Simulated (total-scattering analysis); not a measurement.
# Bcc Fe from 200 to 2630 K: peaks of G(r) and thermal motion

432 atoms of bcc Fe were heated step by step at zero pressure. The method: classical molecular dynamics, MEAM Al-Si-Mg-Cu-Fe potential (Jelinek et al., Phys. Rev. B 85, 245102 (2012)). On the left stands the X-ray G(r) at four temperatures, each an average over 5.2 ps, on the right the mean square displacement along one direction.

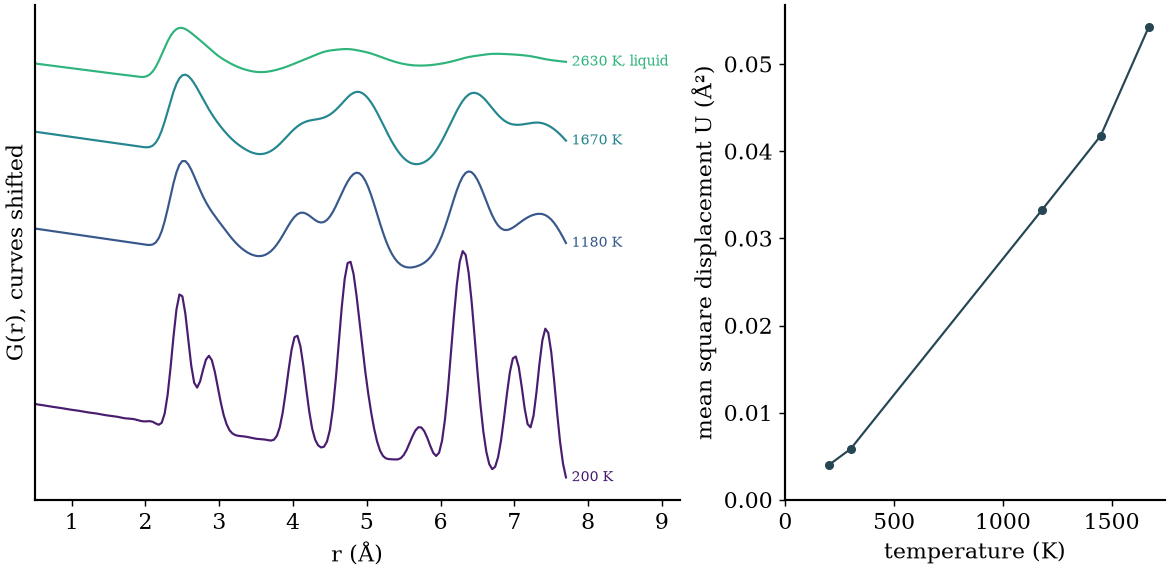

The peaks of G(r) are the distances between atoms; small ripples between them can come from the limited range of Q. Heating makes them wider and lower, since every atom swings further: U of Fe grows from 0.0040 Å² at 200 K to 0.054 Å² at 1670 K. Over that range T rises 8.3-fold and U 13.6-fold, more than in proportion, since the vibrations aren't quite harmonic. The motion is classical, so U goes to zero with the temperature; real atoms keep their zero-point motion. The crystal still holds at 1670 K, and the run at 2630 K is liquid. A periodic crystal has no surface where melting could begin and overheats, so these runs only say that the potential's melting point lies below 2630 K.

Values given without a source come from calculations.

Measured cost: 3.2 min on 1 thread of Arm Neoverse V1, shared host (LAMMPS, dynamics of 29067 steps in all, Fe, 432 atoms).
